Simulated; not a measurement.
**NaCl: the band gap under zero-point and thermal motion**

How does the gap of NaCl change when the atoms vibrate?

Calculated with an electronic-structure code; DFT PBE, scalar-relativistic, plane waves, PAW.

The database entry behind the starting cell differs from later determinations by our own check (an axis about 0.4 % short against later determinations), so it need not match the best structure at ambient conditions.

**1. The structure**

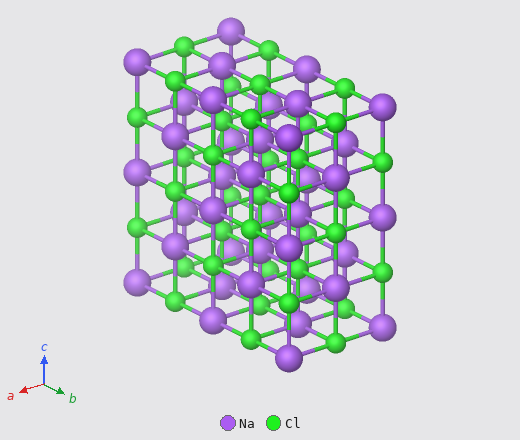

The cell as given, from a free direction (sodium purple, chlorine green). 1×2×2 cells are drawn. This picture shows the conventional cell, with its axes. Some periodic images of atoms are drawn too.

**2. The cell as tabulated**

The cell keeps its given size, so that the results do not carry the functional's error in volume. Symmetry or small forces leave the ions in place.

File input.yaml:

```yaml
crystal:
  lattice:
    - [0.0, 2.81, 2.81]
    - [2.81, 0.0, 2.81]
    - [2.81, 2.81, 0.0]
  atoms:
    - { symbol: Na, position: [0.0, 0.0, 0.0] }
    - { symbol: Cl, position: [0.5, 0.5, 0.5] }
kpoints:
  mp_grid: { grid: [8, 8, 8] }
hamiltonian:
  xc: pbe
scf:
  occupations: { method: gaussian, width: 0.02 }
output:
  forces: true
  stress: true
  eigenvalues: true
  populations: true
  write_density: true
  write_potential: true
  elf: true
  volumetric_format: npy
```

Command:

```sh
$ dft run input.yaml --threads 8 --pin off --max-ram 16384MiB --backend cpu --events-out ev --progress --plain --runs-dir out
```

Numbers of over 12 decimals in the logs are rounded to 6 here.

What it wrote:

```text
Engine: dft, aarch64-unknown-linux-gnu
Pseudopotentials: kind: paw
Pseudopotential: Na, paw, valence charge 9, recommended cutoff 420 eV (normal), Na.paw
Pseudopotential: Cl, paw, valence charge 7, recommended cutoff 420 eV (normal), Cl.paw
Functional definition: PBE
  parameter kappa = 0.804
  parameter beta = 0.066725
  exchange = pbe_x(kappa = kappa, mu = beta*pi^2/3)
  correlation = pbe_c(beta = beta)
Crystal: 2 atoms, lattice volume = 44.376 Å³
Basis set: ecut = 420 eV, 893 PW (Γ), exchange–correlation on 54×54×54 points (8 copies of the dense FFT grid, shifted against one another)
Bands: 12, of which v1, the nominal top of the filled ones, is band 8 counted from 1 (7 counted from 0)
Symmetry: 48 space group operations
Space group: Fm-3m (ITA 225), of the structure as read, at distance tolerance 3.5e-5 Å
k-points: 29 of 512
Non-local potential: Na, projectors of the file, l = 0: 3, l = 1: 2, l = 2: 1
Non-local potential: Cl, projectors of the file, l = 0: 2, l = 1: 2, l = 2: 2
PAW form: soft (Blöchl's): semilocal exchange-correlation on the pseudo side does not see the compensation charge
PAW one-centre angular grid: Na, 110 points (default); XC on 64 Gauss nodes
PAW one-centre angular grid: Cl, 110 points (default); XC on 64 Gauss nodes
Initial density: superposition of atomic densities (neutral atoms: chi_scale 0, normalization atom), corrected by the library's trained network
Initial wavefunctions: pseudopotential atomic-orbital guess
Functional: x = pbe(κ = 0.804, μ = 0.219515), c = pbe(β = 0.066725)
SCF iter   1: F=—  HF=-2569.549421 eV  |F-HF|=—  |Δ(HF+E_count)|=         —  Δρ=9.60e-4  dr2=5.72e-4  ethr=1.77e-3  ⟨swp⟩=6.0  Hψ=2055  notcnv=0
preconditioner: auto → none  [insulator: Δε(μ)=5.147 eV  Ē_g=20.968 eV  σ=0.020 eV  W_gap=1.00  n_scr=14 (ndim 8)  ℏωp=20.9 eV  f_vac=0.032  D(μ)=0.00/eV (n_scr^D=0)  ε∞_Penn≈2.0]
SCF iter   2: F=—  HF=-2569.549536 eV  |F-HF|=—  |Δ(HF+E_count)|=   1.15e-4  Δρ=1.08e-3  dr2=7.82e-4  ethr=3.57e-6  ⟨swp⟩=2.0  Hψ=846  notcnv=0
SCF iter   3: F=—  HF=-2569.549326 eV  |F-HF|=—  |Δ(HF+E_count)|=   2.10e-4  Δρ=5.36e-4  dr2=2.01e-4  ethr=3.57e-6  ⟨swp⟩=2.0  Hψ=403  notcnv=0
SCF iter   4: F=—  HF=-2569.549266 eV  |F-HF|=—  |Δ(HF+E_count)|=   6.04e-5  Δρ=2.03e-4  dr2=2.95e-5  ethr=1.26e-6  ⟨swp⟩=2.2  Hψ=410  notcnv=0
SCF iter   5: F=—  HF=-2569.549294 eV  |F-HF|=—  |Δ(HF+E_count)|=   2.87e-5  Δρ=5.04e-5  dr2=1.78e-6  ethr=1.84e-7  ⟨swp⟩=2.0  Hψ=441  notcnv=0
SCF iter   6: F=—  HF=-2569.549294 eV  |F-HF|=—  |Δ(HF+E_count)|=   4.53e-7  Δρ=2.04e-5  dr2=2.91e-7  ethr=1.12e-8  ⟨swp⟩=2.2  Hψ=424  notcnv=0
SCF iter   7: F=-2569.549294 eV  HF=-2569.549294 eV  |F-HF|=3.30e-8  |Δ(HF+E_count)|=   8.12e-8  Δρ=8.05e-6  dr2=4.53e-8  ethr=6.25e-10  ⟨swp⟩=8.2  Hψ=1759  notcnv=0
SCF 1 converged in 7 iterations: F = -2569.549294 eV  dr2 = 4.53e-8
  greatest PAW one-centre occupation: 0.999 electrons in one spin orbital (limit 2), on the Na atom at site 0 (counted from 0), in its partial waves of l = 0
SCF converged after 7 iterations
Free energy (F): -2569.549294 eV
Harris-Foulkes:  -2569.549294 eV  (|F-HF|=3.30e-8)
Internal energy: -2569.549294 eV  (E = F + TS)
E sigma→0 (E₀):  -2569.549294 eV
Fermi energy:    3.760994 eV
--- Per-component energies (eV) ---
  E_band       = -233.297122
  E_kinetic    = 283.216219
  E_local      = -1524.496382  (includes V_loc(G=0)·N_el)
  E_nonlocal   = 143.599140
  E_hartree    = 537.302718
  E_xc         = -147.141044
  E_vxc        = -173.452336  (∫ρ·V_xc dr)
  E_paw        = -922.544856  (= ΣΔE_a)
  E_vpaw       = -36.772523  (= ΣTr[D̂ρ^β])
  E_aug_tail   = 0.000067  (compensation charges beyond the density's cutoff)
  E_ewald      = -939.485157
  E_smearing   = -0.000000  (= −TS)
  E_closure    = 0.000000  (closes the sum)
  Σ components = -2569.549294   (vs F -2569.549294, Δ=0.00e0)
--- Forces (eV/Å), atoms counted from 1 ---
  atom   1  Na    -0.00000000     0.00000000     0.00000000
  atom   2  Cl     0.00000000    -0.00000000    -0.00000000
  max |Σ_I F_I| component: 5.77e-30 eV/Å
--- Stress (GPa, compression-positive) ---
        1.044113       0.000000       0.000000
       -0.000000       1.044113      -0.000000
       -0.000000       0.000000       1.044113
  P = ⅓ Tr σ = 1.0441 GPa (10.441 kbar)
--- Band table (eV; the first three rows and the last of 29) ---
  k-point 0: bands = [... 4 lower, -11.4937, 1.1865, 1.1865, 1.1865, 6.3354, 12.2296, 12.2296, 12.2296]
  k-point 1: bands = [... 4 lower, -11.4457, 0.8126, 1.1450, 1.1450, 6.8351, 11.7129, 12.4212, 12.4212]
  k-point 2: bands = [... 4 lower, -11.3264, 0.0741, 1.0480, 1.0480, 7.8096, 11.1869, 12.5117, 12.5117]
  k-point 28: bands = [... 4 lower, -11.0830, -0.0193, -0.0193, 0.4215, 10.0275, 10.8855, 10.8855, 12.5501]
--- Löwdin populations: 2 sites ---
  site symbol       q [e]
     0     Na      8.3003
     1     Cl      7.6634
  spilling = 0.002270 (of n_electrons = 16.000000)
```

It took 0.57 s on 8 threads of Arm Neoverse N1, shared host; peak memory 0.38 GiB; 2.6 s of CPU time.

This step gave:

| Item | Value |
| --- | --- |
| free energy | -2569.5493 eV |
| pressure | 1.044 GPa |
| energy per atom | -1284.7746 eV |
| volume per atom | 22.19 Å³ |
| VBM k | 0, 0, 0 |
| CBM k | 0, 0, 0 |
| gap on the ground-state mesh | 5.149 eV |
| direct gap on the ground-state mesh | 5.149 eV |

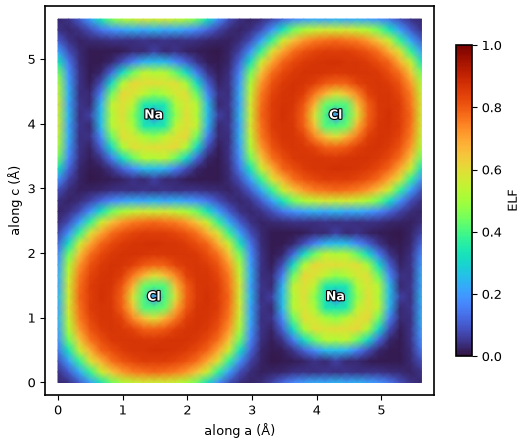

ELF in the ac plane of the conventional cell at fractional y = 0.000, with atoms of Na and Cl within 0.2 Å of it. It is the smooth field of the valence electrons, not physical close to the nuclei. The map starts off the cell's origin, so that atoms lie inside it.

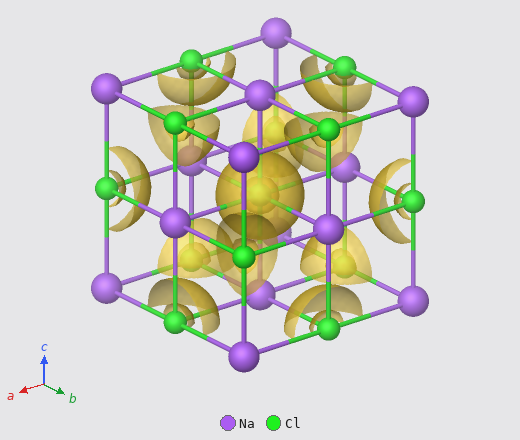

Surface of ELF = 0.79.

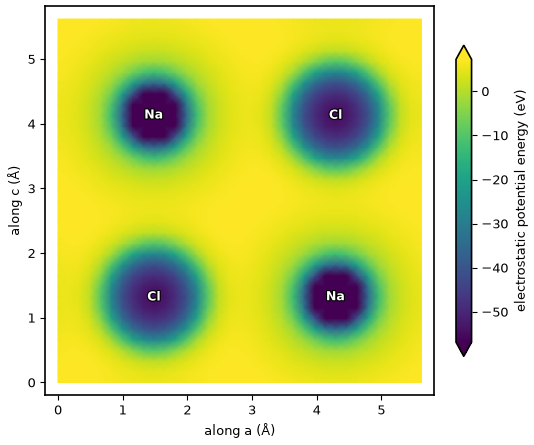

Electrostatic potential energy in the ac plane of the conventional cell at fractional y = 0.000, with atoms of Na and Cl within 0.2 Å of it. With pseudopotentials it is smooth inside the atoms' cores, unlike the true potential. The map starts off the cell's origin, so that atoms lie inside it.

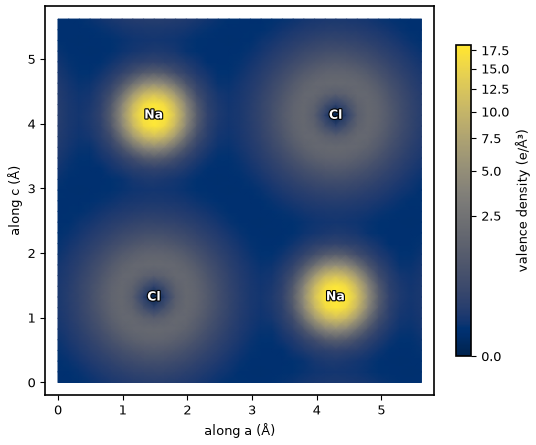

Valence density in the ac plane of the conventional cell at fractional y = 0.000, with atoms of Na and Cl within 0.2 Å of it. It is the smooth field of the valence electrons, not physical close to the nuclei. The map starts off the cell's origin, so that atoms lie inside it. The colour scale is stretched toward low values.

The run ends at a pressure of 1.04 GPa.

**3. Curvature at the band edges**

The curvature is taken from levels at small steps around each extremum, in 13 directions and at two step lengths.

input.yaml, the sections that differ from step 2:

```yaml
scf:
  occupations: { method: gaussian, width: 0.01 }
  n_extra_bands: 8
output:
  eigenvalues: true
  eigenstates:
    kpoints:
      - [0.0, 0.0, 0.0]
      - [0.0, 0.003577803, 0.003577803]
      - [0.003577803, 0.0, 0.003577803]
      - [0.003577803, 0.003577803, 0.0]
      - [0.002529889, 0.002529889, 0.005059778]
      - [-0.002529889, 0.002529889, 0.0]
      - [0.002529889, 0.005059778, 0.002529889]
      - [-0.002529889, 0.0, 0.002529889]
      [... 98 more points cut here ...]
checkpoint:
  read: start.run
  write: ck
  compress: false
  write_wavefunctions: false
  write_every: 100000
# crystal, kpoints, hamiltonian: as in step 2
```

What it wrote:

```text
Warning: checkpoint.read: basis.xc_grid differs: saved 2, current 1 (points along each axis for each point of the dense box; where the key is left out runs that use forces, runs that use the stress, dielectric runs by a finite field, finite-displacement phonons, runs of phonons.displacement_patterns under a GGA or a meta-GGA, phonons by method: dfpt, dielectric runs by the response, runs on support functions, runs on [...]
[...]
Crystal: 2 atoms, lattice volume = 44.376 Å³
Basis set: ecut = 420 eV, 893 PW (Γ)
Bands: 16, of which v1, the nominal top of the filled ones, is band 8 counted from 1 (7 counted from 0)
Symmetry: 48 space group operations
[...]
k-points: 29 of 512
[...]
iter 1 solved again at ethr=3.34e-6 eV; its pass at ethr=3.10e-3 eV (dr2=5.35e-4 eV) is discarded
SCF iter   1: F=—  HF=-2569.549269 eV  |F-HF|=—  |Δ(HF+E_count)|=         —  Δρ=7.49e-6  dr2=1.62e-8  ethr=3.34e-6  ⟨swp⟩=3.5  Hψ=3757  notcnv=0
eigensolver tolerance schedule: the retry pair's looser diagonalisation over-reported the residual by 32996.65 of it (diagonalisation noise at an unbounded share of the residual, at the tolerance the schedule requests for it); recorded, not acted on — ethr = c·dr2/N_el stays at c = 1.0e-1
[...]
SCF iter   2: F=—  HF=-2569.549272 eV  |F-HF|=—  |Δ(HF+E_count)|=   3.12e-6  Δρ=2.96e-6  dr2=4.62e-9  ethr=1.01e-10  ⟨swp⟩=4.3  Hψ=1529  notcnv=0
SCF iter   3: F=-2569.549272 eV  HF=-2569.549272 eV  |F-HF|=1.54e-10  |Δ(HF+E_count)|=   1.05e-9  Δρ=1.43e-6  dr2=7.83e-10  ethr=2.89e-11  ⟨swp⟩=1.0  Hψ=1160  notcnv=0
SCF 1 converged in 3 iterations: F = -2569.549272 eV  dr2 = 7.83e-10
[...]
NSCF: frozen V_eff on 106 k-points
SCF converged after 3 iterations
Free energy (F): -2569.549272 eV
[...]
Internal energy: -2569.549272 eV  (E = F + TS)
E sigma→0 (E₀):  -2569.549272 eV
Fermi energy:    3.760876 eV
[...]
--- Band table (eV; the first three rows and the last of 29) ---
  k-point 0: bands = [... 4 lower, -11.4939, 1.1864, 1.1864, 1.1864, 6.3353, 12.2295, 12.2295, 12.2295, ... 4 higher]
  k-point 1: bands = [... 4 lower, -11.4458, 0.8125, 1.1449, 1.1449, 6.8351, 11.7129, 12.4212, 12.4212, ... 4 higher]
  k-point 2: bands = [... 4 lower, -11.3266, 0.0740, 1.0479, 1.0479, 7.8095, 11.1868, 12.5118, 12.5118, ... 4 higher]
  k-point 28: bands = [... 4 lower, -11.0832, -0.0194, -0.0194, 0.4214, 10.0276, 10.8854, 10.8854, 12.5502, ... 4 higher]
```

Wall time 0.98 s (8 threads); peak memory 0.36 GiB; 5.5 s of CPU time.

Numbers from this step:

* gap: 5.149 eV
* least direct gap at the extrema: 5.149 eV

Principal masses from central differences at 0.008 and 0.03 1/Å; none where several bands meet, where no mass tensor could be fitted or where the gap at the point is too small for a parabola. Band extrema:

```
      band  point  k1  k2  k3  valleys in the zone  degeneracy  E - E_VBM (eV)  direct gap there (eV)  m1 (m_e)  m2 (m_e)  m3 (m_e)  DOS mass of one valley (m_e)  conductivity mass (m_e)  non-parabolicity (1/eV)
conduction      Γ   0   0   0                    1           1           5.149                  5.149     0.398     0.398     0.398                         0.398                    0.398                        -
   valence      Γ   0   0   0                    1           3               0                  5.149         -         -         -                             -                        -                        -
```

Cartesian directions of the cell. Directional masses, by row:

```
      band  point  branch from the edge  offset from the edge (eV)  m along 100 (m_e)  m along 010 (m_e)  m along 001 (m_e)  m along 110 (m_e)  m along 101 (m_e)  m along 011 (m_e)  m along 111 (m_e)
conduction      Γ                     1                          0              0.398              0.398              0.398              0.398              0.398              0.398              0.398
   valence      Γ                     1                          0                2.8                2.8                2.8                8.5                8.5                8.5               5.06
   valence      Γ                     2                          0                2.8                2.8                2.8               2.79               2.79               2.79               5.06
   valence      Γ                     3                          0              0.631              0.631              0.631              0.547              0.547              0.547              0.524
```

Band alignment, in eV, zero at the valence-band maximum:

```
              energy (eV)
conduction Γ         5.15
   valence Γ         0.00
   valence Γ         0.00
   valence Γ         0.00
```

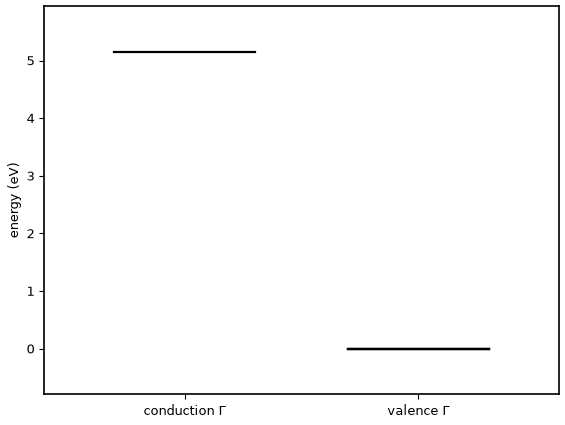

Band alignment.

The refined gap is 5.149 eV, within a few meV of the value on the ground-state mesh. The valence top is threefold here, which spin–orbit coupling would split.

**4. Zone-centre phonons and dielectric response**

The response to fields and displacements at Γ gives ε∞, the Born charges and the optical modes.

input.yaml, the sections that differ from step 3:

```yaml
scf:
  occupations: { method: fixed }
output:
  eigenvalues: true
phonons:
  method: dfpt
  dielectric: true
  rigid_motions: translations
# crystal, kpoints, hamiltonian: as in step 3
# checkpoint: removed
```

What it wrote:

```text
[...]
Crystal: 2 atoms, lattice volume = 44.376 Å³
Basis set: ecut = 420 eV, 893 PW (Γ), exchange–correlation on 54×54×54 points (8 copies of the dense FFT grid, shifted against one another)
Bands: 12, of which v1, the nominal top of the filled ones, is band 8 counted from 1 (7 counted from 0)
Symmetry: 48 space group operations
k-points: 59 of 512 (irreducible under 8 space group operations, time reversal used)
[...]
SCF iter   1: F=—  HF=-2569.549452 eV  |F-HF|=—  |Δ(HF+E_count)|=         —  Δρ=9.67e-4  dr2=5.80e-4  ethr=1.77e-3  ⟨swp⟩=5.0  Hψ=3602  notcnv=0  defer=102
[...]
SCF iter  10: F=-2569.549294 eV  HF=-2569.549294 eV  |F-HF|=4.55e-13  |Δ(HF+E_count)|=  5.91e-11  Δρ=1.49e-8  dr2=3.48e-14  ethr=1.00e-12  ⟨swp⟩=6.8  Hψ=3626  notcnv=0
SCF 1 converged in 10 iterations: F = -2569.549294 eV  dr2 = 3.48e-14
[...]
DFPT response loops at Γ: preconditioner auto → none (the input reference at scf.mixing.eps_inf says where Resta's filter doesn't serve); β = 0.50; Broyden in place of MSR1
SCF converged after 10 iterations
Free energy (F): -2569.549294 eV
[...]
Internal energy: -2569.549294 eV  (E = F + TS)
E sigma→0 (E₀):  -2569.549294 eV
Fermi energy:    1.186292 eV
[...]
--- Band table (eV; the first three rows and the last of 59) ---
  k-point 0: bands = [... 4 lower, -11.4940, 1.1863, 1.1863, 1.1863, 6.3353, 12.2295, 12.2295, 12.2295]
  k-point 1: bands = [... 4 lower, -11.4459, 0.8124, 1.1448, 1.1448, 6.8350, 11.7128, 12.4211, 12.4211]
  k-point 2: bands = [... 4 lower, -11.3267, 0.0739, 1.0478, 1.0478, 7.8095, 11.1868, 12.5116, 12.5116]
  k-point 58: bands = [... 4 lower, -11.0833, -0.0195, -0.0195, 0.4213, 10.0274, 10.8853, 10.8853, 12.5500]
--- Phonons (Γ-DFPT): 2 representative perturbations + reference, on 59 of 512 k-points (Σ response iterations 6) ---
  k mesh reduced under 8 symmetry operations, with k and −k counted as one. Each operation leaves every solved perturbation unchanged. A smaller set is not considered because the run solves the response to a homogeneous field
  ASR residual: 5.215e-5 → 0.000e0 eV/Å²; symmetrization residual: 3.011e-6 eV/Å²
  ASR residual per site (eV/Å²): 3.48e-5 5.22e-5
  Γ frequencies (cm⁻¹): 0.00 0.00 0.00 167.73 167.73 167.73
  ε∞ (high-frequency dielectric tensor):
        2.513319    -0.000000    -0.000000
        0.000000     2.513319    -0.000000
       -0.000000    -0.000000     2.513319
  ε⁰ (static dielectric tensor: ions relaxed, cell fixed):
        5.904759    -0.000000    -0.000000
        0.000000     5.904759    -0.000000
       -0.000000    -0.000000     5.904759
  ε⁰ − ε∞ (ionic part):
        3.391440    -0.000000     0.000000
       -0.000000     3.391440    -0.000000
        0.000000    -0.000000     3.391440
  softest optical mode at Γ: 167.73 cm⁻¹; the repairs (sum rule, projections) moved no ω² at Γ by more than (0.79 cm⁻¹)²
  Born effective charges Z* (e; rows j = field, columns β = displacement):
    site 0:
         1.09541   -0.00000    0.00000
         0.00000    1.09541    0.00000
         0.00000   -0.00000    1.09541
    site 1:
        -1.09541    0.00000    0.00000
         0.00000   -1.09541   -0.00000
         0.00000    0.00000   -1.09541
  Z* charge neutrality: 2.301e-5 e pre-enforcement
  k-mesh period / interband length: 31.8 Å / 1.28 Å = 24.82 at k = (0.0000, 0.0000, 0.0000), direct gap 5.149 eV — 14 or more, which is no proof of convergence
  optical modes at Γ without the LO–TO term, one row a degenerate level:
      ω (cm⁻¹)  modes    IR ((D/Å)²/amu)
        167.73      3             5.9552
  optical modes at Γ + LO–TO along q̂ = [1.0000, 0.0000, 0.0000]:
      ω (cm⁻¹)  modes    IR ((D/Å)²/amu)
        167.73      2             3.9701
        257.09      1             1.9851
  optical modes at Γ + LO–TO along q̂ = [0.0000, 1.0000, 0.0000]:
      ω (cm⁻¹)  modes    IR ((D/Å)²/amu)
        167.73      2             3.9701
        257.09      1             1.9851
  optical modes at Γ + LO–TO along q̂ = [0.0000, 0.0000, 1.0000]:
      ω (cm⁻¹)  modes    IR ((D/Å)²/amu)
        167.73      2             3.9701
        257.09      1             1.9851
```

Wall time 4.1 s (8 threads); peak memory 0.48 GiB.

This step gave:

* Γ frequencies: 0, 0, 0, 167.7, 167.7, 167.7 cm⁻¹ (negative: imaginary), no LO-TO term
* point group: m-3m

ε∞:

```
2.51 0.00 0.00
0.00 2.51 0.00
0.00 0.00 2.51
```

ε₀ (ions relaxed, fixed cell):

```
5.90 0.00 0.00
0.00 5.90 0.00
0.00 0.00 5.90
```

Born charge (rows field, columns displacement) (e), principal values of the symmetric part by kind of site:

```
atom  atoms with these values    low  middle   high   mean
 Na1                        1   1.10    1.10   1.10   1.10
 Cl2                        1  -1.10   -1.10  -1.10  -1.10
```

In full for Na1:

```
1.10 0.00 0.00
0.00 1.10 0.00
0.00 0.00 1.10
```

Transverse modes. Infrared lines, with heights relative to the strongest:

```
position (cm⁻¹)  label  IR intensity ((D/A)^2/amu), degenerate modes summed, relative
            168    T1u                                                            100
```

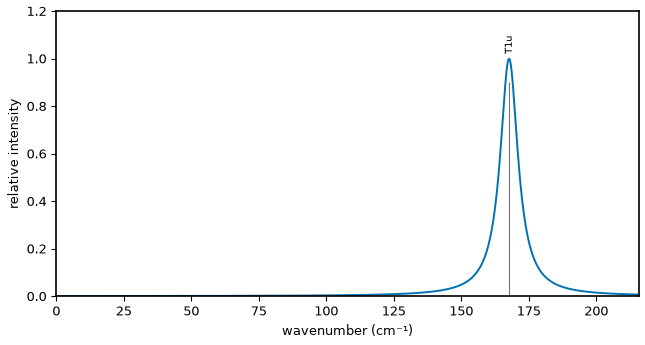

The infrared spectrum, broadened with Lorentzians of width 8 cm⁻¹; bars mark the lines.

No LO-TO term; unit eigenvectors of the mass-weighted matrix. The modes at Γ (shares of kinetic energy by element, %):

```
mode  frequency (cm⁻¹)  symmetry  Na %  Cl %
   1               0.0       T1u    39    61
   2               0.0       T1u    39    61
   3               0.0       T1u    39    61
   4             167.7       T1u    61    39
   5             167.7       T1u    61    39
   6             167.7       T1u    61    39
```

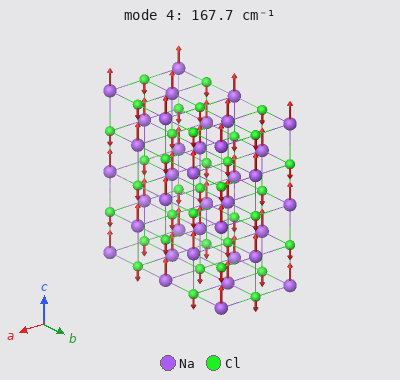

Displacement patterns of mode 4 at Γ; arrows are exaggerated. 1×2×2 conventional cells are drawn. Some periodic images of atoms are drawn too.

The ions raise the dielectric constant from 2.51 to 5.90, as means over the axes. At Γ itself the modes leave out the LO-TO term; with it the longitudinal polar modes lie above their transverse partners.

(Continued in part 2 of 4.)

[Launcher and loader lines and one remark on files are left out of these logs.]

[Logs are printed without paths, hosts, clocks, repeated set-up lines and the standing remarks that a program may print on its own settings, such as how far it seeks lower states.]

[Hosts, paths, dates, database ids (printed as entryN), source tags and the programs' standing remarks are cut or masked in the printed files.]
